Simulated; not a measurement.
## Mg (Fm-3m, 1 atom in the cell): heat capacity C_V against temperature, fitted and tested on a withheld row

This is not the structure that Mg takes at ambient pressure and room temperature (hexagonal, No. 194); it is a model or a phase of other conditions.

System: Mg (Fm-3m, 1 atom in the cell), 1 Mg in the cell. Cell as run: a = 3.177, b = 3.177, c = 3.177 Å, angles 60.0, 60.0, 60.0°, 1 atoms. From the study “Mg (Fm-3m, 1 atom in the cell): phonons and vibrational spectra”.

Method: DFT PBEsol, scalar-relativistic, plane waves, PAW. Settings shared by all rows: cutoff 420 eV, 16×16×16 k-mesh, 4×4×4 q-mesh, Methfessel-Paxton occupations, smearing width 0.15 eV. The program's warnings: eigensolver not converged. A phonon run warned that its eigensolver left some bands unconverged in a pass. These are harmonic frequencies at zero temperature: anharmonic shifts, linewidths and thermal expansion are left out.

Harmonic thermodynamic functions per atom, from the density of states. Interpolated from a 4×4×4 q mesh.

Results; the value marked ? is withheld:

| temperature (K) | heat capacity C_V (J/mol-atom/K) |
| --- | --- |
| 0 | 0.00 |
| 50 | 5.87 |
| 100 | 15.68 |
| 200 | 21.98 |
| 300 | 23.56 |
| 400 | ? |
| 500 | 24.43 |
| 600 | 24.58 |
| 700 | 24.68 |
| 800 | 24.74 |
| 900 | 24.78 |
| 1000 | 24.81 |

**Question.** Choose a law, fit it, and give the withheld heat capacity C_V (temperature = 400 K).

**Law.** At high temperature the harmonic heat capacity approaches 3R as C_V = 3R (1 − Θ²/20T² + b/T⁴), a parabola in 1/T², with Θ the second-moment Debye temperature. Only rows above 0.85 × 3R are used. In symbols, C_V = c0 + c1 w + c2 w², w = 10⁴/T², with heat capacity C_V in J/mol-atom/K.

**Fit.** Least squares on 8 rows gives c0 = 24.9385, c1 = -12.8761 and c2 = 4.1692.

| temperature (K) | w | computed | fit | computed − fit |
| --- | --- | --- | --- | --- |
| 200 | 0.25 | 21.98 | 21.980 | 0.000 |
| 300 | 0.11111 | 23.56 | 23.559 | 0.001 |
| 500 | 0.04 | 24.43 | 24.430 | 0.000 |
| 600 | 0.027778 | 24.58 | 24.584 | -0.004 |
| 700 | 0.020408 | 24.68 | 24.677 | 0.003 |
| 800 | 0.015625 | 24.74 | 24.738 | 0.002 |
| 900 | 0.012346 | 24.78 | 24.780 | 0.000 |
| 1000 | 0.01 | 24.81 | 24.810 | 0.000 |

The intercept, 24.94, stands against 3R = 24.94 J/(mol K). From the linear term, Θ = √(−20 × 10⁴ c1 / c0) = 321 K.

**Prediction.** At temperature = 400 K, w = 0.0625, so the law predicts 24.150 J/mol-atom/K. The computed value is 24.15 J/mol-atom/K, within one unit of its last digit of the prediction. The row lies between fitted rows, so this is an interpolation. The miss is of the size of the rounding of the printed values.

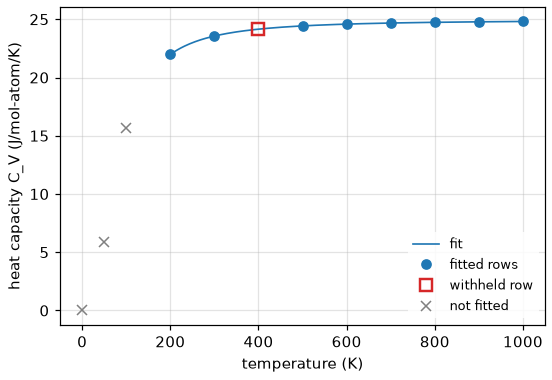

The rows, the fitted law and the withheld row.

The run (DFPT phonons, PBEsol, Mg, 1 atom, k-mesh 16×16×16, cutoff 420 eV, q-mesh 4×4×4) took 58 s on 4 threads of Arm Neoverse V2, shared host.

[Hosts, paths, dates, database ids (printed as entryN), source tags and the programs' standing remarks are cut or masked in the printed files.]
